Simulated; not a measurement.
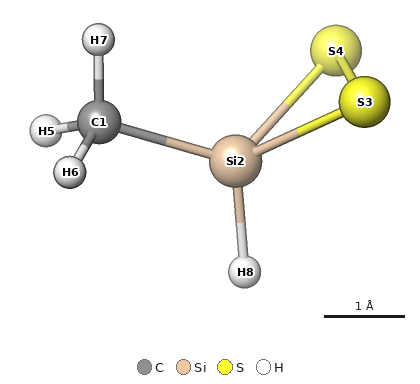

**Figure 1.** The starting structure (ball-and-stick view, seen at a tilt; atoms are numbered from 1 in the order of the input). Bond lengths as drawn: C–H 1.09 Å, C–Si 1.85 Å, H–Si 1.48 Å, S–S 2.15 Å and S–Si 2.10 Å.

# Run report: CH4S2Si, molecular dynamics (part 1 of 3)

- system: CH4S2Si, SMILES C[SiH]1SS1
- method: RKS revPBE/def2-SVP

The geometry comes from this level: PBE0-D4/def2-TZVP. Figures and captions count atoms from 1; the log counts them from 0 in places.

## What the program printed
```
Functional definition: revPBE
  name "revPBE"
  cite "Zhang & Yang, Phys. Rev. Lett. 80, 890 (1998) doi:10.1103/PhysRevLett.80.890"
  cite "Perdew, Burke & Ernzerhof, Phys. Rev. Lett. 77, 3865 (1996) doi:10.1103/PhysRevLett.77.3865"
  parameter kappa = 1.245
  parameter beta = 0.06672455060314922
  exchange = pbe_x(kappa = kappa, mu = beta*pi^2/3)
  correlation = pbe_c(beta = beta)
996 factors; their error is unknown
mean field evaluation 1: about -30629.5493 eV, gradient 4.9e1 eV
mean field evaluation 2: about -30621.6735 eV, gradient 6.8e1 eV
mean field evaluation 4: about -30635.6116 eV, gradient 4.5e0 eV
mean field evaluation 8: about -30635.6761 eV, gradient 5.9e-2 eV
mean field evaluation 16: about -30635.6017 eV, gradient 1.1e-4 eV
mean field -30635.60168737 eV, -1125.8375964544 hartree, gradient 2.4e-5 eV, S^2 0.000000; 0 other end points of the search recorded, 0 dependent functions left out
the calculation of the forces begins
reference -30635.60172382 eV, -1125.8375977938 hartree; 28, 28 occupied and 60, 60 virtual orbitals, 996 factors
md step     0: t =     0.00 fs  T =  1000.0 K  F+E_penalty+E_count = -30635.60168737 eV  E_kin = 0.775560 eV  conserved = -30634.82612738 eV  (27 SCF iters)
these checks for a lower state are left out or cut short: starts, cluster_reference, orbital_swaps, neighbouring_geometries, increment
996 factors; their error is unknown
mean field -30635.60985190 eV, -1125.8378964950 hartree, gradient 1.3e-5 eV, S^2 0.000000; 0 other end points of the search recorded, 0 dependent functions left out
the calculation of the forces begins
reference -30635.60988845 eV, -1125.8378978384 hartree; 28, 28 occupied and 60, 60 virtual orbitals, 996 factors
md step     1: t =     0.50 fs  T =  1010.4 K  F+E_penalty+E_count = -30635.60985190 eV  E_kin = 0.783619 eV  conserved = -30634.82623331 eV  (31 SCF iters)
[... from here on the SCF iterations and repeated set-up lines of each step are left out, up to the last step ...]
md step     2: t =     1.00 fs  T =   986.7 K  F+E_penalty+E_count = -30635.59130721 eV  E_kin = 0.765279 eV  conserved = -30634.82602783 eV  (30 SCF iters)
md step     3: t =     1.50 fs  T =   932.8 K  F+E_penalty+E_count = -30635.54905704 eV  E_kin = 0.723455 eV  conserved = -30634.82560180 eV  (30 SCF iters)
md step     4: t =     2.00 fs  T =   856.9 K  F+E_penalty+E_count = -30635.48963008 eV  E_kin = 0.664560 eV  conserved = -30634.82507249 eV  (30 SCF iters)
md step     5: t =     2.50 fs  T =   769.5 K  F+E_penalty+E_count = -30635.42130285 eV  E_kin = 0.596774 eV  conserved = -30634.82453813 eV  (30 SCF iters)
md step     6: t =     3.00 fs  T =   681.4 K  F+E_penalty+E_count = -30635.35253244 eV  E_kin = 0.528487 eV  conserved = -30634.82406817 eV  (30 SCF iters)
md step     7: t =     3.50 fs  T =   602.3 K  F+E_penalty+E_count = -30635.29081037 eV  E_kin = 0.467144 eV  conserved = -30634.82370751 eV  (30 SCF iters)
md step     8: t =     4.00 fs  T =   539.6 K  F+E_penalty+E_count = -30635.24189569 eV  E_kin = 0.418477 eV  conserved = -30634.82348572 eV  (30 SCF iters)
md step     9: t =     4.50 fs  T =   497.7 K  F+E_penalty+E_count = -30635.20930611 eV  E_kin = 0.385983 eV  conserved = -30634.82342294 eV  (30 SCF iters)
md step    10: t =     5.00 fs  T =   477.9 K  F+E_penalty+E_count = -30635.19399422 eV  E_kin = 0.370606 eV  conserved = -30634.82352783 eV  (30 SCF iters)
md step    11: t =     5.50 fs  T =   477.9 K  F+E_penalty+E_count = -30635.19423215 eV  E_kin = 0.370630 eV  conserved = -30634.82379167 eV  (29 SCF iters)
md step    12: t =     6.00 fs  T =   492.4 K  F+E_penalty+E_count = -30635.20580514 eV  E_kin = 0.381876 eV  conserved = -30634.82417765 eV  (29 SCF iters)
md step    13: t =     6.50 fs  T =   513.7 K  F+E_penalty+E_count = -30635.22266401 eV  E_kin = 0.398372 eV  conserved = -30634.82461197 eV  (29 SCF iters)
md step    14: t =     7.00 fs  T =   533.3 K  F+E_penalty+E_count = -30635.23814899 eV  E_kin = 0.413568 eV  conserved = -30634.82498577 eV  (29 SCF iters)
md step    15: t =     7.50 fs  T =   544.2 K  F+E_penalty+E_count = -30635.24671454 eV  E_kin = 0.422035 eV  conserved = -30634.82518099 eV  (30 SCF iters)
md step    16: t =     8.00 fs  T =   543.1 K  F+E_penalty+E_count = -30635.24571737 eV  E_kin = 0.421200 eV  conserved = -30634.82512643 eV  (30 SCF iters)
md step    17: t =     8.50 fs  T =   531.6 K  F+E_penalty+E_count = -30635.23641466 eV  E_kin = 0.412279 eV  conserved = -30634.82486033 eV  (30 SCF iters)
md step    18: t =     9.00 fs  T =   515.2 K  F+E_penalty+E_count = -30635.22328068 eV  E_kin = 0.399586 eV  conserved = -30634.82454121 eV  (28 SCF iters)
md step    19: t =     9.50 fs  T =   500.5 K  F+E_penalty+E_count = -30635.21154941 eV  E_kin = 0.388158 eV  conserved = -30634.82436660 eV  (30 SCF iters)
md step    20: t =    10.00 fs  T =   491.2 K  F+E_penalty+E_count = -30635.20426491 eV  E_kin = 0.380946 eV  conserved = -30634.82442848 eV  (30 SCF iters)
md step    21: t =    10.50 fs  T =   486.8 K  F+E_penalty+E_count = -30635.20089417 eV  E_kin = 0.377505 eV  conserved = -30634.82464229 eV  (30 SCF iters)
md step    22: t =    11.00 fs  T =   483.6 K  F+E_penalty+E_count = -30635.19851769 eV  E_kin = 0.375099 eV  conserved = -30634.82482242 eV  (29 SCF iters)
md step    23: t =    11.50 fs  T =   478.7 K  F+E_penalty+E_count = -30635.19452017 eV  E_kin = 0.371249 eV  conserved = -30634.82483525 eV  (29 SCF iters)
md step    24: t =    12.00 fs  T =   471.4 K  F+E_penalty+E_count = -30635.18859057 eV  E_kin = 0.365633 eV  conserved = -30634.82468885 eV  (30 SCF iters)
md step    25: t =    12.50 fs  T =   464.3 K  F+E_penalty+E_count = -30635.18270078 eV  E_kin = 0.360107 eV  conserved = -30634.82449905 eV  (30 SCF iters)
md step    26: t =    13.00 fs  T =   460.6 K  F+E_penalty+E_count = -30635.17949128 eV  E_kin = 0.357194 eV  conserved = -30634.82438524 eV  (30 SCF iters)
md step    27: t =    13.50 fs  T =   462.1 K  F+E_penalty+E_count = -30635.18053085 eV  E_kin = 0.358419 eV  conserved = -30634.82439139 eV  (30 SCF iters)
md step    28: t =    14.00 fs  T =   468.9 K  F+E_penalty+E_count = -30635.18562272 eV  E_kin = 0.363627 eV  conserved = -30634.82447869 eV  (30 SCF iters)
md step    29: t =    14.50 fs  T =   478.9 K  F+E_penalty+E_count = -30635.19330640 eV  E_kin = 0.371431 eV  conserved = -30634.82457520 eV  (30 SCF iters)
md step    30: t =    15.00 fs  T =   490.2 K  F+E_penalty+E_count = -30635.20187986 eV  E_kin = 0.380180 eV  conserved = -30634.82463055 eV  (30 SCF iters)
md step    31: t =    15.50 fs  T =   501.2 K  F+E_penalty+E_count = -30635.21014986 eV  E_kin = 0.388687 eV  conserved = -30634.82464137 eV  (30 SCF iters)
md step    32: t =    16.00 fs  T =   511.0 K  F+E_penalty+E_count = -30635.21752686 eV  E_kin = 0.396327 eV  conserved = -30634.82464033 eV  (30 SCF iters)
md step    33: t =    16.50 fs  T =   519.2 K  F+E_penalty+E_count = -30635.22358810 eV  E_kin = 0.402635 eV  conserved = -30634.82466999 eV  (30 SCF iters)
md step    34: t =    17.00 fs  T =   524.5 K  F+E_penalty+E_count = -30635.22751036 eV  E_kin = 0.406767 eV  conserved = -30634.82475003 eV  (30 SCF iters)
md step    35: t =    17.50 fs  T =   525.1 K  F+E_penalty+E_count = -30635.22783032 eV  E_kin = 0.407280 eV  conserved = -30634.82485953 eV  (30 SCF iters)
md step    36: t =    18.00 fs  T =   519.0 K  F+E_penalty+E_count = -30635.22283280 eV  E_kin = 0.402523 eV  conserved = -30634.82492907 eV  (30 SCF iters)
md step    37: t =    18.50 fs  T =   505.1 K  F+E_penalty+E_count = -30635.21162905 eV  E_kin = 0.391700 eV  conserved = -30634.82486174 eV  (28 SCF iters)
md step    38: t =    19.00 fs  T =   485.1 K  F+E_penalty+E_count = -30635.19558602 eV  E_kin = 0.376248 eV  conserved = -30634.82458407 eV  (30 SCF iters)
md step    39: t =    19.50 fs  T =   465.2 K  F+E_penalty+E_count = -30635.17932566 eV  E_kin = 0.360769 eV  conserved = -30634.82411384 eV  (30 SCF iters)
md step    40: t =    20.00 fs  T =   454.6 K  F+E_penalty+E_count = -30635.17029904 eV  E_kin = 0.352565 eV  conserved = -30634.82360145 eV  (30 SCF iters)
md step    41: t =    20.50 fs  T =   463.3 K  F+E_penalty+E_count = -30635.17640426 eV  E_kin = 0.359307 eV  conserved = -30634.82328452 eV  (30 SCF iters)
md step    42: t =    21.00 fs  T =   497.2 K  F+E_penalty+E_count = -30635.20239330 eV  E_kin = 0.385573 eV  conserved = -30634.82335247 eV  (30 SCF iters)
md step    43: t =    21.50 fs  T =   554.7 K  F+E_penalty+E_count = -30635.24706814 eV  E_kin = 0.430173 eV  conserved = -30634.82381548 eV  (30 SCF iters)
md step    44: t =    22.00 fs  T =   626.7 K  F+E_penalty+E_count = -30635.30315031 eV  E_kin = 0.486022 eV  conserved = -30634.82449613 eV  (30 SCF iters)
md step    45: t =    22.50 fs  T =   699.7 K  F+E_penalty+E_count = -30635.35993824 eV  E_kin = 0.542665 eV  conserved = -30634.82515205 eV  (30 SCF iters)
md step    46: t =    23.00 fs  T =   760.5 K  F+E_penalty+E_count = -30635.40699075 eV  E_kin = 0.589827 eV  conserved = -30634.82561546 eV  (30 SCF iters)
md step    47: t =    23.50 fs  T =   799.4 K  F+E_penalty+E_count = -30635.43679138 eV  E_kin = 0.620020 eV  conserved = -30634.82584253 eV  (30 SCF iters)
md step    48: t =    24.00 fs  T =   811.6 K  F+E_penalty+E_count = -30635.44559155 eV  E_kin = 0.629439 eV  conserved = -30634.82587090 eV  (30 SCF iters)
md step    49: t =    24.50 fs  T =   796.3 K  F+E_penalty+E_count = -30635.43297600 eV  E_kin = 0.617598 eV  conserved = -30634.82574869 eV  (30 SCF iters)
these checks for a lower state are left out or cut short: starts, cluster_reference, orbital_swaps, neighbouring_geometries, increment
996 factors; their error is unknown
mean field -30635.40114331 eV, -1125.8302265958 hartree, gradient 2.1e-5 eV, S^2 0.000000; 0 other end points of the search recorded, 0 dependent functions left out
the calculation of the forces begins
reference -30635.40118009 eV, -1125.8302279475 hartree; 28, 28 occupied and 60, 60 virtual orbitals, 996 factors
996 factors; their error is unknown
mean field evaluation 416: about -30635.4774 eV, gradient 2.2e-1 eV
mean field -30635.40114331 eV, -1125.8302265958 hartree, gradient 2.0e-5 eV, S^2 0.000000; 1 other end points of the search recorded, 0 dependent functions left out
the calculation of the forces begins
reference -30635.40118009 eV, -1125.8302279475 hartree; 28, 28 occupied and 60, 60 virtual orbitals, 996 factors
md step    50: t =    25.00 fs  T =   756.4 K  F+E_penalty+E_count = -30635.40114331 eV  E_kin = 0.586651 eV  conserved = -30634.82550054 eV  (28 SCF iters)
```

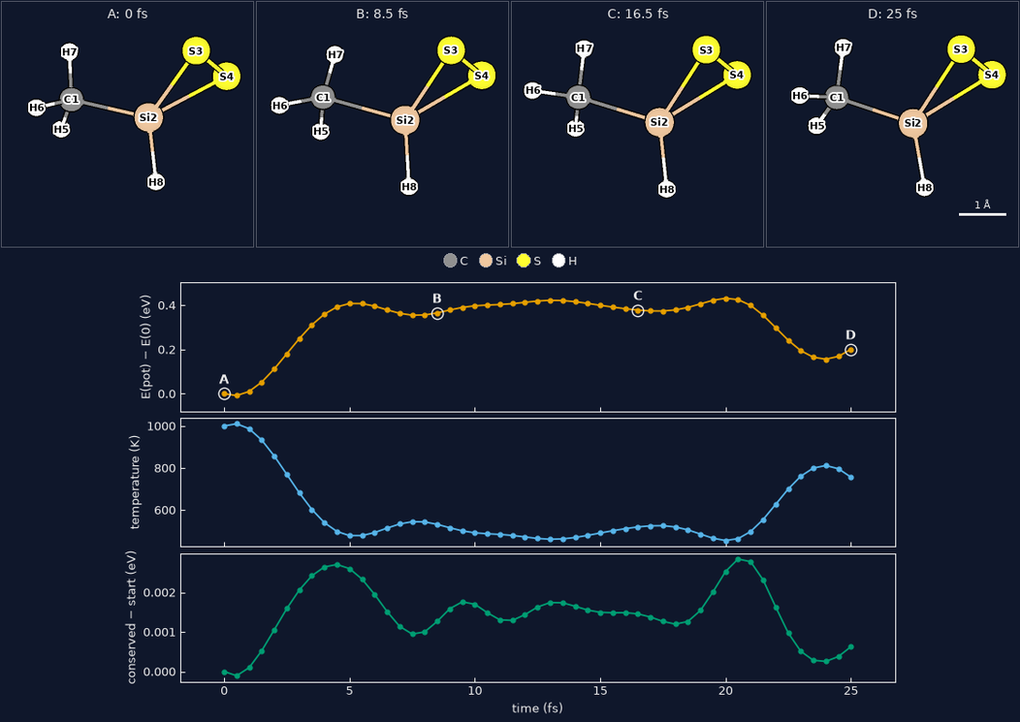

**Figure 2.** Frames of the molecular dynamics (ball-and-stick, seen at a tilt) above the curves, on which the letters mark them. The trajectory kept here has 51 frames over 25 fs. The temperature starts at 1000 K, ranges from 455 to 1010 K and averages 562 K over the second half. The potential energy ends 0.201 eV above its first value. The conserved quantity stays within 0.0029 eV. After an unweighted best fit of the last frame on the first, the root-mean-square displacement is 0.15 Å.

```
Total energy: -30635.40118009 eV, -1125.8302279475 hartree
Atom 0 at    -0.520821     0.924611    -0.456746 Å, force     1.255360     0.977471     0.786660 eV/Å
Atom 1 at     0.008500    -0.679236     0.490128 Å, force     1.678927     0.150554    -1.782887 eV/Å
Atom 2 at     2.161015    -0.770485     0.949514 Å, force    -0.949438    -0.083113    -0.244368 eV/Å
Atom 3 at     1.354026    -1.911302    -0.818686 Å, force    -0.548180     0.538200     0.903557 eV/Å
Atom 4 at    -1.478032     0.930924    -0.999769 Å, force    -0.210665    -0.358270    -0.145362 eV/Å
Atom 5 at    -0.594014     1.779283     0.306035 Å, force     0.075810    -0.698096    -0.640868 eV/Å
Atom 6 at     0.342475     1.205893    -1.175103 Å, force    -1.042713    -0.488793     0.857648 eV/Å
Atom 7 at    -0.937727    -1.438640     1.332417 Å, force    -0.259101    -0.037954     0.265620 eV/Å
Dipole moment:    -0.574758     0.369680     0.088555 e Å
```

## Trajectory as extended XYZ (Å, eV, eV/Å), 51 frames, from step=0 to step=50
```
8
Properties=species:S:1:pos:R:3:forces:R:3 step=0 time_fs=0.0 energy=-30635.60169 temperature=1000.0
C    -0.5475    0.9152   -0.3631    0.0400  -0.0562   0.0191
Si    0.0938   -0.6504    0.3850   -0.5335   0.0835   0.1931
S     2.1183   -0.7922    0.9229    0.9253   0.4089   0.8378
S     1.3397   -1.9081   -0.7438    0.0589  -0.8317  -1.0146
H    -1.4501    0.7152   -0.9463   -0.4794  -0.0828  -0.3057
H    -0.8020    1.6335    0.4204   -0.1472   0.3888   0.3966
H     0.2095    1.3520   -1.0155    0.3785   0.2466  -0.3448
H    -0.8694   -1.3220    1.2847   -0.2426  -0.1571   0.2186
8
Properties=species:S:1:pos:R:3:forces:R:3 step=1 time_fs=0.5 energy=-30635.60985 temperature=1010.4
C    -0.5468    0.9212   -0.3634    0.3460   0.0578  -0.0579
Si    0.0935   -0.6534    0.3866   -0.8820   0.0567   0.4567
S     2.1182   -0.7922    0.9221    0.9429   0.4095   0.8608
S     1.3406   -1.9074   -0.7442    0.0375  -0.8349  -1.0313
H    -1.4499    0.7094   -0.9383   -0.5086  -0.1113  -0.4106
H    -0.8246    1.6516    0.4103    0.0430   0.2571   0.2325
H     0.2286    1.3329   -1.0358   -0.0273   0.1446  -0.0023
H    -0.8895   -1.3291    1.3024    0.0485   0.0206  -0.0480
8
Properties=species:S:1:pos:R:3:forces:R:3 step=2 time_fs=1.0 energy=-30635.59131 temperature=986.7
C    -0.5461    0.9272   -0.3637    0.5805   0.1619  -0.1480
Si    0.0932   -0.6563    0.3883   -1.1916   0.0497   0.6896
S     2.1181   -0.7922    0.9214    0.9574   0.4089   0.8815
S     1.3414   -1.9067   -0.7447    0.0161  -0.8360  -1.0449
H    -1.4510    0.7034   -0.9313   -0.4883  -0.1279  -0.4785
H    -0.8471    1.6703    0.4007    0.2408   0.0992   0.0531
H     0.2476    1.3142   -1.0562   -0.4233   0.0698   0.3327
H    -0.9094   -1.3361    1.3200    0.3085   0.1744  -0.2855
8
Properties=species:S:1:pos:R:3:forces:R:3 step=3 time_fs=1.5 energy=-30635.54906 temperature=932.8
C    -0.5452    0.9333   -0.3641    0.7193   0.2279  -0.2451
Si    0.0928   -0.6592    0.3900   -1.4570   0.0647   0.8864
S     2.1181   -0.7922    0.9208    0.9685   0.4072   0.8995
S     1.3423   -1.9061   -0.7452   -0.0052  -0.8347  -1.0550
H    -1.4531    0.6970   -0.9254   -0.4168  -0.1296  -0.5072
H    -0.8691    1.6893    0.3912    0.4374  -0.0684  -0.1228
H     0.2657    1.2956   -1.0757   -0.7784   0.0313   0.6335
H    -0.9286   -1.3427    1.3369    0.5322   0.3016  -0.4892
8
Properties=species:S:1:pos:R:3:forces:R:3 step=4 time_fs=2.0 energy=-30635.48963 temperature=856.9
C    -0.5442    0.9394   -0.3645    0.7574   0.2398  -0.3453
Si    0.0922   -0.6621    0.3918   -1.6770   0.1009   1.0459
S     2.1181   -0.7921    0.9202    0.9760   0.4042   0.9145
S     1.3431   -1.9056   -0.7458   -0.0266  -0.8307  -1.0614
H    -1.4563    0.6904   -0.9208   -0.2988  -0.1153  -0.4992
H    -0.8899    1.7081    0.3814    0.6246  -0.2309  -0.2806
H     0.2819    1.2771   -1.0938   -1.0739   0.0296   0.8840
H    -0.9465   -1.3486    1.3527    0.7183   0.4025  -0.6579
8
Properties=species:S:1:pos:R:3:forces:R:3 step=5 time_fs=2.5 energy=-30635.42130 temperature=769.5
C    -0.5430    0.9456   -0.3649    0.7047   0.1914  -0.4450
Si    0.0915   -0.6650    0.3937   -1.8535   0.1557   1.1693
S     2.1183   -0.7919    0.9197    0.9796   0.3999   0.9264
S     1.3440   -1.9051   -0.7465   -0.0480  -0.8238  -1.0638
H    -1.4602    0.6835   -0.9173   -0.1450  -0.0859  -0.4609
H    -0.9093    1.7263    0.3710    0.7951  -0.3764  -0.4097
H     0.2955    1.2587   -1.1097   -1.3011   0.0604   1.0766
H    -0.9627   -1.3535    1.3669    0.8682   0.4787  -0.7930
```

Run time: the run behind this (8 atoms in its input) needed 55 s of wall time on 2 threads of Arm Neoverse V2. The command was `dft run in.yaml --threads 2 --pin off --events-out ev --progress --plain --max-ram 4352MiB`. The host was shared with other jobs. The program was a development build.
